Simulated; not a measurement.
# Electron bands of CsCl

CsCl, cubic, space group Pm3̄m (No. 221); a = 4.123 Å. The bands below were taken from a PBEsol calculation by the program (a plane-wave cutoff of 789 eV and 6 × 6 × 6 k-points). Dots are the computed points. Zero is the top of the valence band.

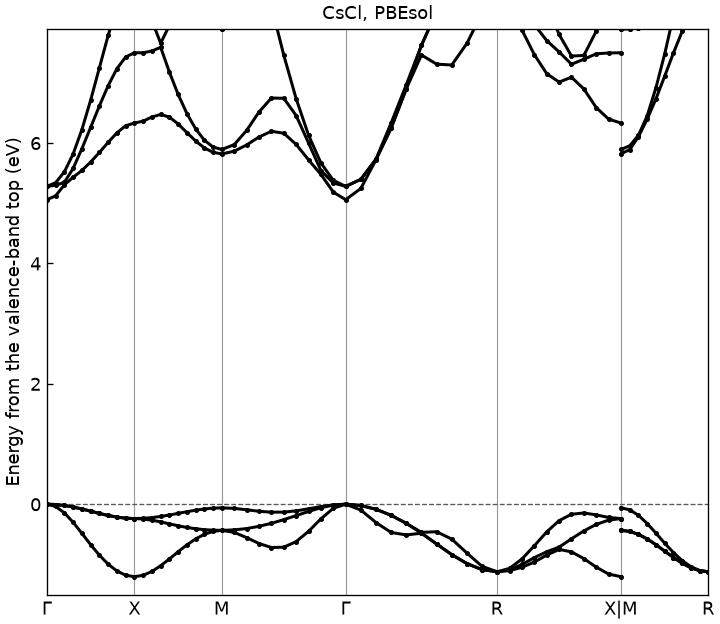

Both band edges lie at Γ on this path. The smallest gap on the path, 5.06 eV, is a vertical one to within 0.01 eV. The uppermost set of filled bands, three in number, spans 1.2 eV on these lines. Gaps from PBEsol tend to fall short of measured ones, often by a third or more. The run leaves out spin–orbit coupling, which splits some of these bands by up to a few tenths of an eV.

```
point  highest filled (eV)  lowest empty (eV)  difference (eV)
    Γ                 0.00               5.06             5.06
    X                −0.24               6.33             6.57
    M                −0.06               5.82             5.88
    R                −1.12               8.42             9.55
```

Some of these levels lie outside the frame of the plot.

Cost of the run (SCF, optical response and bands, PBEsol, CsCl, 2 atoms, k-mesh 6×6×6, cutoff 789.1 eV, dense mesh 8×8×8): 9.2 s of wall time on 4 threads of Intel Xeon Platinum 8259CL at 2.50GHz (Skylake/Cascade Lake), shared host.
